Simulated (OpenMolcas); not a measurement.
# Ag⁵⁺ among point charges: CASSCF and CASPT2 levels and susceptibility

How does a field of 4 point charges split the states of Ag⁵⁺, and what χT follows?

Program: OpenMolcas 26.06. Level of theory: state-averaged CASSCF and CASPT2, spin-orbit coupling by RASSI with atomic mean-field integrals. These are calculated values, not measurements, unless marked.

### Step 1. Starting point

* Species: Ag⁵⁺ (silver, Z = 47, 42 electrons)
* Basis: ANO-RCC-VDZP [6s5p3d1f], 43 functions
* Scalar Hamiltonian: DKH2, point nucleus
* Inactive shells: 1s 2s 2p 3s 3p 3d 4s 4p
* Active space: 6 electrons in 5 orbitals (4d)
* Some configurations of this space: 4d6
* Orbitals: optimised for each spin and parity, averaged over all roots

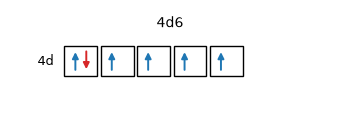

Outer shells as boxes.

The ion sits among 4 point charges of -2 e arranged as a tetrahedron (Td), 1.77 Å from the ion.

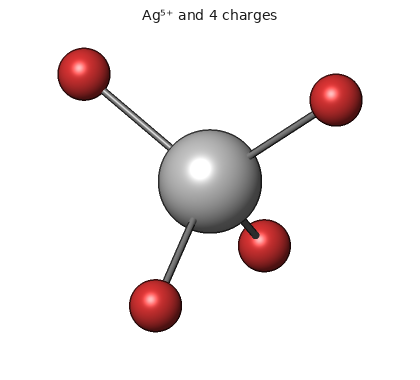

The ion and the point charges (red).

The work runs as a chain of OpenMolcas steps in one folder; each step below is one input file. Labels, J, g values, rates, χT and fits are worked out afterwards by a script from the matrices that RASSI stores.

### Step 2. Basis and integrals

Input file a.inp:

```
&GATEWAY
Coord
1

Ag 0.0 0.0 0.0
Basis=ANO-RCC-VDZP
Group=NoSym
NoMove
AngMom=0.0 0.0 0.0
AMFI
XField
4 Angstrom 0
1.021910 1.021910 1.021910 -2.000000
1.021910 -1.021910 -1.021910 -2.000000
-1.021910 1.021910 -1.021910 -2.000000
-1.021910 -1.021910 1.021910 -2.000000
&SEWARD
```

Command:

```bash
$ OMP_NUM_THREADS=1 MOLCAS_MEM=1689 MOLCAS_PROJECT=a pymolcas a.inp > a.log
```

The log of the run:

```text
Basis set label: AG.ANO-RCC...6S5P3D1F.

      Electronic valence basis set:
      ------------------
      Associated Effective Charge  47.000000 au
      Associated Actual Charge     47.000000 au
      Nuclear Model: Point charge

      Shell  nPrim  nBasis  Cartesian Spherical Contaminant
         s      21       6        X
         p      18       5        X
         d      13       3                 X
         f       6       1                 X
                  Relativistic Douglas-Kroll-Hess integrals:
                    - DKH order of Hamiltonian: 2
                    - DKH order of Properties : 0
                  Atomic mean-field integrals
```

### Step 3. Reference wave functions, quintets, 5 roots

Input file a.inp:

```
&RASSCF
FileOrb=start.orb
Symmetry=1
Spin=5
nActEl=6 0 0
Inactive=18
Ras2=5
CIRoot=5 5 1
SDav=5
CIMx=300
Iter=120 100
PrWF=0.3
OrbListing=Nothing
MaxOrb=0
>>> COPY $Project.JobIph JOB001
```

start.orb holds the contracted functions of the basis, ordered by shell, or the orbitals of the step before.

The log of the run, cut to the lines that bear on the results:

```text
[...]
      Number of active orbitals                  5
[...]
      Spin quantum number                      2.0
[...]
      Active orbitals                            5
[...]
      Number of CSFs                             5
      Number of root(s) required                 5
[...]
      Convergence after  7 iterations
[...]
      Natural orbitals and occupation numbers for root  1
      sym 1:   1.000000   1.000000   1.000000   1.000000   2.000000
      Natural orbitals and occupation numbers for root  2
      sym 1:   1.000000   1.000000   2.000000   1.000000   1.000000
      Natural orbitals and occupation numbers for root  3
      sym 1:   2.000000   1.000000   1.000000   1.000000   1.000000
::    RASSCF root number  1 Total energy:  -5317.44173821
::    RASSCF root number  2 Total energy:  -5317.44173821
::    RASSCF root number  3 Total energy:  -5317.42658018
::    RASSCF root number  4 Total energy:  -5317.42658018
::    RASSCF root number  5 Total energy:  -5317.42658018
```

### Step 4. Reference wave functions, triplets, 45 roots

Input file a.inp:

```
&RASSCF
FileOrb=start.orb
Symmetry=1
Spin=3
nActEl=6 0 0
Inactive=18
Ras2=5
CIRoot=45 45 1
SDav=45
CIMx=300
Iter=120 100
PrWF=0.3
OrbListing=Nothing
MaxOrb=0
>>> COPY $Project.JobIph JOB002
```

Command:

```bash
$ OMP_NUM_THREADS=1 MOLCAS_MEM=1689 MOLCAS_PROJECT=a pymolcas a.inp > a.log
```

The log of the run, cut to the lines that bear on the results:

```text
[...]
      Number of active orbitals                  5
[...]
      Spin quantum number                      1.0
[...]
      Active orbitals                            5
[...]
      Number of CSFs                            45
      Number of root(s) required                45
[...]
      Convergence after  7 iterations
[...]
      Natural orbitals and occupation numbers for root  1
      sym 1:   0.376205   0.992104   1.768468   1.015131   1.848092
      Natural orbitals and occupation numbers for root  2
      sym 1:   1.009826   1.833446   1.785782   0.373624   0.997322
      Natural orbitals and occupation numbers for root  3
      sym 1:   1.746794   1.012286   1.864192   0.382586   0.994142
::    RASSCF root number  1 Total energy:  -5317.34314265
::    RASSCF root number  2 Total energy:  -5317.34314265
::    RASSCF root number  3 Total energy:  -5317.34314265
[...]
::    RASSCF root number 27 Total energy:  -5317.30035966
::    RASSCF root number 28 Total energy:  -5317.29524181
::    RASSCF root number 29 Total energy:  -5317.29524181
::    RASSCF root number 30 Total energy:  -5317.29524181
```

### Step 5. CASSCF: singlets, 50 roots

Input file a.inp:

```
&RASSCF
FileOrb=start.orb
Symmetry=1
Spin=1
nActEl=6 0 0
Inactive=18
Ras2=5
CIRoot=50 50 1
SDav=50
CIMx=300
Iter=120 100
PrWF=0.3
OrbListing=Nothing
MaxOrb=0
>>> COPY $Project.JobIph JOB003
```

Command:

```bash
$ OMP_NUM_THREADS=1 MOLCAS_MEM=1689 MOLCAS_PROJECT=a pymolcas a.inp > a.log
```

The log of the run, cut to the lines that bear on the results:

```text
[...]
      Number of active orbitals                  5
[...]
      Spin quantum number                      0.0
[...]
      Active orbitals                            5
[...]
      Number of CSFs                            50
      Number of root(s) required                50
[...]
      Convergence after  7 iterations
[...]
      Natural orbitals and occupation numbers for root  1
      sym 1:   1.743835   1.113601   1.683026   0.601505   0.858034
      Natural orbitals and occupation numbers for root  2
      sym 1:   0.601826   1.113921   1.743835   1.683026   0.857392
      Natural orbitals and occupation numbers for root  3
      sym 1:   0.407142   0.943471   1.675882   1.070556   1.902949
::    RASSCF root number  1 Total energy:  -5317.29103069
::    RASSCF root number  2 Total energy:  -5317.29103069
::    RASSCF root number  3 Total energy:  -5317.29077381
[...]
::    RASSCF root number 27 Total energy:  -5317.22487087
::    RASSCF root number 28 Total energy:  -5317.22487087
::    RASSCF root number 29 Total energy:  -5317.20314599
::    RASSCF root number 30 Total energy:  -5317.20314599
```

### Step 6. State interaction with spin-orbit coupling

Input file a.inp:

```
&RASSI
NrOfJobIphs=3 5 45 50
1 2 3 4 5
1 2 3 4 5 6 7 8 9 10 11 12 13 14 15 16 17 18 19 20 21 22 23 24 25 26 27
28 29 30 31 32 33 34 35 36 37 38 39 40 41 42 43 44 45
1 2 3 4 5 6 7 8 9 10 11 12 13 14 15 16 17 18 19 20 21 22 23 24 25 26 27
28 29 30 31 32 33 34 35 36 37 38 39 40 41 42 43 44 45 46 47 48 49 50
IphNames
JOB001
JOB002
JOB003
EJob
SpinOrbit
DIPRint=1.0
SOCoupling=1000.0
Subsets=2
Property=9
'ANGMOM' 1 'ANGMOM' 2 'ANGMOM' 3 'MLTPL  1' 1 'MLTPL  1' 2 'MLTPL  1' 3
'AMFI' 1 'AMFI' 2 'AMFI' 3
SOProperty=3
'ANGMOM' 1 'ANGMOM' 2 'ANGMOM' 3
```

Command:

```bash
$ OMP_NUM_THREADS=1 MOLCAS_MEM=1689 MOLCAS_PROJECT=a pymolcas a.inp > a.log
```

The log of the run, cut to the lines that bear on the results:

```text
SPIN-FREE ENERGIES:
  (Shifted by EMIN (a.u.) =      -5317.4417382149)
 SF State       Relative EMIN(au)   Rel lowest level(eV)    D:o, cm**(-1)      L_eff
     1             0.0000000000        0.0000000000              0.0000         2.0
     2             0.0000000000        0.0000000000              0.0000         2.0
     3             0.0151580348        0.4124711406           3326.8041         2.0
     4             0.0151580348        0.4124711406           3326.8041         2.0
     5             0.0151580348        0.4124711406           3326.8041         2.0
     6             0.0985955599        2.6829218639          21639.2242         4.6
     7             0.0985955599        2.6829218639          21639.2242         4.6
     8             0.0985955599        2.6829218639          21639.2242         4.6
     9             0.1055050405        2.8709384077          23155.6799         5.0
    10             0.1055050405        2.8709384077          23155.6799         5.0
[...]
Eigenvalues of complex Hamiltonian:
   -----------------------------------
  (Shifted by EMIN (a.u.) =      -5317.4417382149)
 SO State       Relative EMIN(au)   Rel lowest level(eV)    D:o, cm**(-1)     J-value
     1            -0.0102997417        0.0000000000              0.0000         3.1
     2            -0.0094902312        0.0220279024            177.6670         3.6
     3            -0.0094902312        0.0220279024            177.6670         1.9
     4            -0.0094902312        0.0220279024            177.6670         3.4
     5            -0.0088073454        0.0406101724            327.5431         3.3
     6            -0.0088073454        0.0406101724            327.5431         2.7
     7            -0.0066857184        0.0983425835            793.1864         3.0
     8            -0.0066857184        0.0983425834            793.1864         3.0
     9            -0.0066857184        0.0983425834            793.1864         2.8
    10            -0.0018933465        0.2287496671           1844.9905         2.4
    11             0.0065609207        0.4588019984           3700.4877         2.6
[...]
```

These steps took 25 s in all on 1 thread of Arm Neoverse V1, shared host.

Spin-free states, with their symmetry labels:

```
state  degeneracy  E (cm-1)  free-ion L (%)
   5E           2         0         D (100)
  5T2           3      3327         D (100)
  3T1           3     21639          H (78)
   3E           2     23156          H (98)
  3T2           3     24650          H (79)
  3T1           3     24798          H (54)
  3A2           1     26783         F (100)
  3T1           3     27007          H (52)
  3T2           3     28224          F (72)
  3A1           1     28353         G (100)
   3E           2     29843          G (95)
  3T1           3     30043          G (69)
  3T1           3     31029          F (40)
  3T2           3     32152          G (91)
   1E           2     33076          I (91)
  1T2           3     33133          I (74)
  1A2           1     34598         I (100)
  1T2           3     35430          G (53)
  1A1           1     35655          I (58)
  1T1           3     35992          I (65)
   3E           2     37317          D (96)
  1T2           3     37643          I (78)
  3T2           3     38568          D (98)
   1E           2     38751          G (93)
```

With spin-orbit coupling:

```tsv
E (cm-1)	Degeneracy	Label	2S+1
0.0	1	A1	5
177.7	3	T1	5
327.5	2	E	5
793.2	3	T2	5
1845	1	A2	5
3700	3	T2	5
4834	3	T1	5
5259	2	E	5
6199	3	T2	5
6734	3	T1	5
7104	1	A1	5
21634	3	T2	3
22356	2	E	3
22394	1	A1	3
22574	3	T1	3
23840	3	T2	3
24267	3	T1	3
24320	3	T2	3
24524	2	E	3
24713	2	E	3
25131	1	A2	3
25557	3	T2	3
25689	3	T1	3
26175	3	T1	3
```

The table of states holds 24 of 43 computed; the rest, higher up, is left out.

Powder χT (cm³ K/mol): 0.08 at 2 K, 0.21 at 5 K, 0.41 at 10 K, 0.82 at 20 K, 2.03 at 50 K, 3.45 at 100 K, 4.08 at 150 K, 4.38 at 200 K, 4.54 at 250 K, 4.65 at 300 K.

A ligand-field fit to the states below 45000 cm-1 gives 10Dq = -3171 cm-1, B = 1113 cm-1 and C = 4542 cm-1 (C/B = 4.08), with a deviation of 38 cm-1.

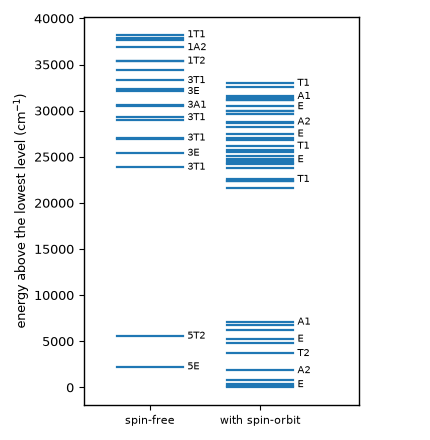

The states in the field without (left) and with (right) spin-orbit coupling.

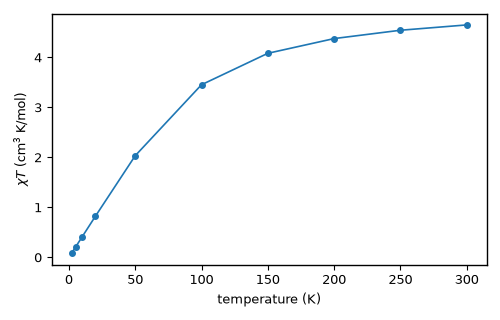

χT against temperature.

Orbitals of the lowest block (energies include the constant potential of the surroundings):

```csv
shell,space,energy (hartree),mean occupation,⟨r²⟩ (bohr²)
1s,inactive,-942.4310,2.000,0.00127
2s,inactive,-142.3421,2.000,0.0213
2p,inactive,-127.5662,6.000,0.0169
3s,inactive,-27.8315,2.000,0.154
3p,inactive,-22.8405,6.000,0.155
3d,inactive,-14.9421,10.000,0.141
4s,inactive,-4.6199,2.000,0.940
4p,inactive,-3.0326,6.000,1.07
4d,RAS2,,6.000,1.59
```

(Part 1 of 2 ends here.)
